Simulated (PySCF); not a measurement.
# Solver options tried on CH

The same problem is solved with other solver options, one edit a run.

The runs use PySCF 2.14.0; method and basis as typed in the scripts.

3 further runs of the same task are left out: 3 that didn't finish.

### 1 The system as given

CH: 2 atoms, charge 0, spin multiplicity 2.

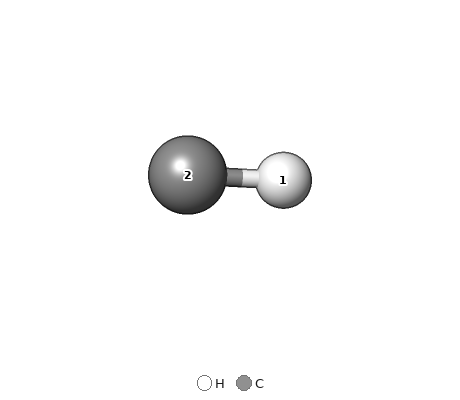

The starting geometry (hydrogen white, carbon grey); atoms are numbered from 1 in the order of the file.

### 2 Base script

Contents of input.py:

```python
from pyscf import gto, scf

mol = gto.M(
    atom='H 0 0 0; C 0 0 1.03',
    basis='sto-3g',
    charge=0,
    spin=1,
    verbose=4,
)
mf = scf.ROHF(mol)
mf.kernel()
mf.nuc_grad_method().kernel()
mf.dip_moment()
print('orbital energies (hartree):', mf.mo_energy[..., max(0, mol.nelec[1]-3):mol.nelec[0]+3].round(4))
```

Run with:

```console
$ OMP_NUM_THREADS=1 python input.py
```

Its log is not repeated here.

Base result: E(SCF) = -37.758634 Eh, 5 cycles, μ = 1.23 D, gradient on the second atom -0.1073 Eh/bohr.

The bond length is a typed value, not an optimised one.

### 3 Cycle limit 200

Variant 1 changes cycle limit: 50 → 200.

Edit input.py of step 2 so:

```diff
@@ -10,2 +10,3 @@
 mf = scf.ROHF(mol)
+mf.max_cycle = 200
 mf.kernel()
```

Run with:

```console
$ OMP_NUM_THREADS=1 python input.py
```

The program printed, shortened:

```text
[lines on the frontier levels of each cycle are left out]
PySCF version 2.14.0

[INPUT] verbose = 4
[INPUT] num. atoms = 2
[INPUT] num. electrons = 7
[INPUT] charge = 0
[INPUT] spin (= nelec alpha-beta = 2S) = 1
[INPUT] symmetry False subgroup None
[INPUT] Mole.unit = angstrom
[INPUT] Symbol           X                Y                Z      unit          X                Y                Z       unit  Magmom
[INPUT]  1 H      0.000000000000   0.000000000000   0.000000000000 AA    0.000000000000   0.000000000000   0.000000000000 Bohr   0.0
[INPUT]  2 C      0.000000000000   0.000000000000   1.030000000000 AA    0.000000000000   0.000000000000   1.946417908302 Bohr   0.0

nuclear repulsion = 3.08258569467961
number of shells = 4
number of NR pGTOs = 18
number of NR cGTOs = 6
basis = sto-3g
ecp = {}

******** <class 'pyscf.scf.rohf.ROHF'> ********
method = ROHF
initial guess = minao
damping factor = 0
level_shift factor = 0
DIIS = <class 'pyscf.scf.diis.CDIIS'>
diis_start_cycle = 1
diis_space = 8
diis_damp = 0
SCF conv_tol = 1e-09
SCF conv_tol_grad = None
SCF max_cycles = 200
direct_scf = True
direct_scf_tol = 1e-13
num. doubly occ = 3  num. singly occ = 1
Set gradient conv threshold to 3.16228e-05
init E= -37.4654600751449

cycle= 1 E= -37.758193931199  delta_E= -0.293  |g|= 0.0402  |ddm|= 1.27
cycle= 2 E= -37.7586048993506  delta_E= -0.000411  |g|= 0.00785  |ddm|= 0.0486
cycle= 3 E= -37.7586334229082  delta_E= -2.85e-05  |g|= 0.000945  |ddm|= 0.015
cycle= 4 E= -37.7586338834468  delta_E= -4.61e-07  |g|= 8.51e-06  |ddm|= 0.00211
cycle= 5 E= -37.7586338834798  delta_E= -3.3e-11  |g|= 1.32e-07  |ddm|= 1.43e-05
Extra cycle  E= -37.7586338834798  delta_E= -2.13e-14  |g|= 2.2e-08  |ddm|= 2.03e-07
converged SCF energy = -37.7586338834798

******** <class 'pyscf.grad.rohf.Gradients'> for <class 'pyscf.scf.rohf.ROHF'> ********
unit = Eh/Bohr
--------------- ROHF gradients ---------------
         x                y                z
0 H     0.0000000000    -0.0000000000     0.1073332102
1 C    -0.0000000000     0.0000000000    -0.1073332102
----------------------------------------------
Dipole moment(X, Y, Z, Debye): -0.00000, -0.00000, -1.23412
orbital energies (hartree): [-1.09705e+01 -7.88500e-01 -3.62900e-01 -5.20000e-03  2.40600e-01
  7.79700e-01]
```

Wall time 0.63 s (1 thread of Arm Neoverse V2, shared host).

Outcome: E(SCF) = -37.758634 Eh (no change), 5 cycles, μ = 1.23 D, gradient on the second atom -0.1073 Eh/bohr.

### 4 Point-group symmetry on

Variant 2 changes point-group symmetry: off → on.

Edit input.py of step 2 so:

```diff
@@ -7,2 +7,3 @@
     spin=1,
+    symmetry=True,
     verbose=4,
```

Run with:

```console
$ OMP_NUM_THREADS=1 python input.py
```

The program printed, shortened:

```text
[... 7 set-up lines left out, the same as in an earlier log ...]
[INPUT] symmetry True subgroup None
[... 6 set-up lines left out, the same as in an earlier log ...]
point group symmetry = Coov
symmetry origin: [0.         0.         1.66835821]
symmetry axis x: [1. 0. 0.]
symmetry axis y: [0. 1. 0.]
symmetry axis z: [0. 0. 1.]
num. orbitals of irrep A1 = 4
num. orbitals of irrep E1x = 1
num. orbitals of irrep E1y = 1
[... 6 set-up lines left out, the same as in an earlier log ...]
******** <class 'pyscf.scf.hf_symm.SymAdaptedROHF'> ********
method = SymAdaptedROHF
[... 9 set-up lines left out, the same as in an earlier log ...]
SCF max_cycles = 50
[... 3 set-up lines left out, the same as in an earlier log ...]
Freeze 0 electrons in irreps []
    7 free electrons in irreps A1 E1x E1y
[... 1 set-up line left out, the same as in an earlier log ...]
init E= -37.4654600751449
cycle= 1 E= -37.758193931199  delta_E= -0.293  |g|= 0.0402  |ddm|= 1.27
cycle= 2 E= -37.7586048993506  delta_E= -0.000411  |g|= 0.00785  |ddm|= 0.0486
cycle= 3 E= -37.7586334229082  delta_E= -2.85e-05  |g|= 0.000945  |ddm|= 0.015
cycle= 4 E= -37.7586338834468  delta_E= -4.61e-07  |g|= 8.51e-06  |ddm|= 0.00211
cycle= 5 E= -37.7586338834798  delta_E= -3.3e-11  |g|= 1.32e-07  |ddm|= 1.43e-05
Extra cycle  E= -37.7586338834798  delta_E=    0  |g|= 2.2e-08  |ddm|= 2.03e-07
converged SCF energy = -37.7586338834798

******** <class 'pyscf.grad.rohf.Gradients'> for <class 'pyscf.scf.hf_symm.SymAdaptedROHF'> ********
unit = Eh/Bohr
--------------- SymAdaptedROHF gradients ---------------
         x                y                z
0 H     0.0000000000     0.0000000000     0.1073332102
1 C     0.0000000000     0.0000000000    -0.1073332102
----------------------------------------------
Dipole moment(X, Y, Z, Debye):  0.00000,  0.00000, -1.23412
orbital energies (hartree): [-1.09705e+01 -7.88500e-01 -3.62900e-01 -5.20000e-03 -5.20000e-03
  7.79700e-01]
```

Run time: 0.63 s. Hardware: 1 thread of Arm Neoverse V2, shared host.

Result: E(SCF) = -37.758634 Eh (no change), 5 cycles, μ = 1.23 D, gradient on the second atom -0.1073 Eh/bohr.

### 5 Initial guess mod_huckel

Variant 3 changes initial guess: minao → mod_huckel.

Edit input.py of step 2 so:

```diff
@@ -10,2 +10,3 @@
 mf = scf.ROHF(mol)
+mf.init_guess = 'mod_huckel'
 mf.kernel()
```

Run with:

```console
$ OMP_NUM_THREADS=1 python input.py
```

The program printed:

```text
[... 22 set-up lines left out, the same as in an earlier log ...]
initial guess = mod_huckel
[... 13 set-up lines left out, the same as in an earlier log ...]
Initial guess from on-the-fly Huckel, doi:10.1021/acs.jctc.8b01089,
employing the updated GWH rule from doi:10.1021/ja00480a005.
Initial guess from on-the-fly Huckel, doi:10.1021/acs.jctc.8b01089,
employing the updated GWH rule from doi:10.1021/ja00480a005.
Spherically averaged atomic HF for {'H', 'C'}
[... 1 set-up line left out, the same as in an earlier log ...]
******** 1 electron system ********
Atomic HF for atom  H  converged. SCF energy = -0.466581849557275
[... 1 set-up line left out, the same as in an earlier log ...]
******** <class 'pyscf.scf.atom_hf.AtomSphAverageRHF'> ********
method = AtomSphAverageRHF
[... 12 set-up lines left out, the same as in an earlier log ...]
atom = C
[... 1 set-up line left out, the same as in an earlier log ...]
Initial guess from minao.
init E= -36.7517431777338
cycle= 1 E= -36.7619269638614  delta_E= -0.0102  |g|=    0  |ddm|= 0.0245
cycle= 2 E= -36.7619269638615  delta_E= -1.42e-14  |g|=    0  |ddm|= 1.94e-15
Extra cycle  E= -36.7619269638615  delta_E=    0  |g|=    0  |ddm|=    0
Atomic HF for atom  C  converged. SCF energy = -36.7619269638615

[... the frontier-level lines of each cycle are left out ...]

init E= -36.2559227877891
cycle= 1 E= -37.4911212583268  delta_E= -1.24  |g|= 0.243  |ddm|= 4.79
cycle= 2 E= -37.5867285256825  delta_E= -0.0956  |g|= 0.0984  |ddm|= 0.602
cycle= 3 E= -37.6012566429338  delta_E= -0.0145  |g|= 0.0518  |ddm|= 0.244
cycle= 4 E= -37.607178472226  delta_E= -0.00592  |g|= 0.0154  |ddm|= 0.293
cycle= 5 E= -37.607551127024  delta_E= -0.000373  |g|= 0.00105  |ddm|= 0.0579
cycle= 6 E= -37.6075519115678  delta_E= -7.85e-07  |g|= 0.000549  |ddm|= 0.00434
cycle= 7 E= -37.6075521896269  delta_E= -2.78e-07  |g|= 0.00038  |ddm|= 0.00345
cycle= 8 E= -37.6075524382715  delta_E= -2.49e-07  |g|= 8.64e-06  |ddm|= 0.00137
cycle= 9 E= -37.607552438352  delta_E= -8.04e-11  |g|= 5.72e-06  |ddm|= 1.14e-05
Extra cycle  E= -37.6075524384071  delta_E= -5.52e-11  |g|= 1.93e-06  |ddm|= 1.47e-05
converged SCF energy = -37.6075524384071

******** <class 'pyscf.grad.rohf.Gradients'> for <class 'pyscf.scf.rohf.ROHF'> ********
unit = Eh/Bohr
--------------- ROHF gradients ---------------
         x                y                z
0 H    -0.0000000000    -0.0000000000     0.0561971574
1 C     0.0000000000     0.0000000000    -0.0561971574
----------------------------------------------
Dipole moment(X, Y, Z, Debye): -0.00000,  0.00000, -0.38079
orbital energies (hartree): [-10.9042  -0.7344  -0.212   -0.1427   0.2794   0.8207]
```

It took 0.65 s on 1 thread of Arm Neoverse V2, shared host.

Result: E(SCF) = -37.607552 Eh (+4.1111 eV from the base), 9 cycles, μ = 0.38 D, gradient on the second atom -0.0562 Eh/bohr.

### 6 Level shift 1 hartree

Variant 4 changes level shift: none → 1 hartree.

Edit input.py of step 2 so:

```diff
@@ -10,2 +10,3 @@
 mf = scf.ROHF(mol)
+mf.level_shift = 1.0
 mf.kernel()
```

Run with:

```console
$ OMP_NUM_THREADS=1 python input.py
```

The program printed, shortened:

```text
[lines on the frontier levels of each cycle are left out]
[... 24 set-up lines left out, the same as in an earlier log ...]
level_shift factor = 1.0
[... 11 set-up lines left out, the same as in an earlier log ...]
init E= -37.4654600751449

cycle= 1 E= -37.7575865306464  delta_E= -0.292  |g|= 0.0735  |ddm|= 1.28
cycle= 2 E= -37.7583722287127  delta_E= -0.000786  |g|= 0.0241  |ddm|= 0.0362
cycle= 3 E= -37.7585609112972  delta_E= -0.000189  |g|= 0.0118  |ddm|= 0.0204
cycle= 4 E= -37.7586172431908  delta_E= -5.63e-05  |g|= 0.00557  |ddm|= 0.0128
cycle= 5 E= -37.7586302697178  delta_E= -1.3e-05  |g|= 0.00259  |ddm|= 0.00648
cycle= 6 E= -37.7586330978684  delta_E= -2.83e-06  |g|= 0.00121  |ddm|= 0.00303
cycle= 7 E= -37.7586337127506  delta_E= -6.15e-07  |g|= 0.000562  |ddm|= 0.00142
cycle= 8 E= -37.7586338463556  delta_E= -1.34e-07  |g|= 0.000262  |ddm|= 0.000663
cycle= 9 E= -37.7586338754034  delta_E= -2.9e-08  |g|= 0.000122  |ddm|= 0.00031
cycle= 10 E= -37.7586338817214  delta_E= -6.32e-09  |g|= 5.69e-05  |ddm|= 0.000145
cycle= 11 E= -37.7586338830972  delta_E= -1.38e-09  |g|= 2.65e-05  |ddm|= 6.76e-05
cycle= 12 E= -37.7586338833966  delta_E= -2.99e-10  |g|= 1.24e-05  |ddm|= 3.16e-05
Extra cycle  E= -37.758633883476  delta_E= -7.93e-11  |g|= 2.64e-06  |ddm|= 2.15e-05
converged SCF energy = -37.758633883476

******** <class 'pyscf.grad.rohf.Gradients'> for <class 'pyscf.scf.rohf.ROHF'> ********
unit = Eh/Bohr
--------------- ROHF gradients ---------------
         x                y                z
0 H    -0.0000000000     0.0000000000     0.1073335678
1 C     0.0000000000    -0.0000000000    -0.1073335678
----------------------------------------------
Dipole moment(X, Y, Z, Debye):  0.00000, -0.00000, -1.23411
orbital energies (hartree): [-1.09705e+01 -7.88500e-01 -3.62900e-01 -5.20000e-03  2.40600e-01
  7.79700e-01]
```

It took 0.66 s on 1 thread of Arm Neoverse V2, shared host.

Outcome: E(SCF) = -37.758634 Eh (no change), 12 cycles, μ = 1.23 D, gradient on the second atom -0.1073 Eh/bohr.

### 7 Second-order solver on

Variant 5 changes second-order solver: off → on.

Edit input.py of step 2 so:

```diff
@@ -10,2 +10,3 @@
 mf = scf.ROHF(mol)
+mf = mf.newton()
 mf.kernel()
```

Run with:

```console
$ OMP_NUM_THREADS=1 python input.py
```

The program printed:

```text
[... 20 set-up lines left out, the same as in an earlier log ...]
******** <class 'pyscf.soscf.newton_ah.SecondOrderROHF'> ********
method = SecondOrderROHF
[... 13 set-up lines left out, the same as in an earlier log ...]
******** <class 'pyscf.scf.rohf.ROHF'> Newton solver flags ********
SCF tol = 1e-09
conv_tol_grad = None
max. SCF cycles = 50
[... 2 set-up lines left out, the same as in an earlier log ...]
max_cycle_inner = 12
max_stepsize = 0.05
ah_start_tol = 1e+09
ah_level_shift = 0
ah_conv_tol = 1e-12
ah_lindep = 1e-14
ah_start_cycle = 1
ah_max_cycle = 40
ah_grad_trust_region = 2.5
kf_interval = 4
kf_trust_region = 5
canonicalization = True
Set conv_tol_grad to 3.16228e-05
[... 1 set-up line left out, the same as in an earlier log ...]
[... 1 set-up line left out, the same as in an earlier log ...]
Initial guess E= -37.758193931199  |g|= 0.040182
macro= 0  E= -37.7586338687825  delta_E= -0.000439938  |g|= 0.040182  1 KF 4 JK
macro= 1  E= -37.7586338834798  delta_E= -1.46974e-08  |g|= 0.000163411  1 KF 4 JK
macro= 2  E= -37.7586338834798  delta_E= -7.10543e-15  |g|= 6.81711e-09  1 KF 2 JK
Canonicalize SCF orbitals
macro X = 3  E=-37.7586338834798  |g|= 6.81711e-09  total 4 KF 14 JK
converged SCF energy = -37.7586338834798

******** <class 'pyscf.grad.rohf.Gradients'> for <class 'pyscf.soscf.newton_ah.SecondOrderROHF'> ********
unit = Eh/Bohr
--------------- SecondOrderROHF gradients ---------------
         x                y                z
0 H     0.0000000000     0.0000000000     0.1073332081
1 C    -0.0000000000    -0.0000000000    -0.1073332081
----------------------------------------------
Dipole moment(X, Y, Z, Debye):  0.00000,  0.00000, -1.23412
orbital energies (hartree): [-1.09705e+01 -7.88500e-01 -3.62900e-01 -5.20000e-03  2.40600e-01
  7.79700e-01]
```

Run time: 0.66 s. Hardware: 1 thread of Arm Neoverse V2, shared host.

This run: E(SCF) = -37.758634 Eh (no change), 3 macro-iterations, μ = 1.23 D, gradient on the second atom -0.1073 Eh/bohr.

### 8 Comparison

```csv
run,E(SCF) (hartree),from base (eV),cycles,SCF dipole (D)
base,-37.758634,0,5,1.23
cycle limit 200,-37.758634,0.0000,5,1.23
point-group symmetry on,-37.758634,0.0000,5,1.23
initial guess mod_huckel,-37.607552,+4.1111,9,0.38
level shift 1 hartree,-37.758634,0.0000,12,1.23
second-order solver on,-37.758634,0.0000,3 macro,1.23
```

Wall time on 1 thread of Arm Neoverse V2, shared host, start-up included: base 0.66 s; cycle limit 200 0.63 s; point-group symmetry on 0.63 s; initial guess mod_huckel 0.65 s; level shift 1 hartree 0.66 s; second-order solver on 0.66 s.

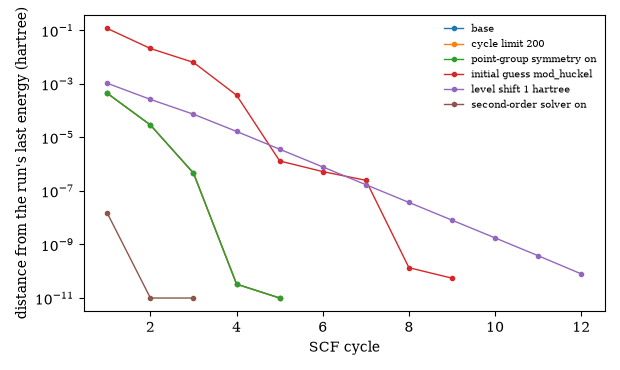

Convergence of the SCF energy, run by run.

What this shows: With cycle limit 200 or point-group symmetry on or level shift 1 hartree or second-order solver on the SCF ends at the base energy. With initial guess mod_huckel the SCF ends in another solution, 4.11 eV higher: the path to self-consistency decides the state here. The base needs 5 cycles and the run with level shift 1 hartree needs 12.
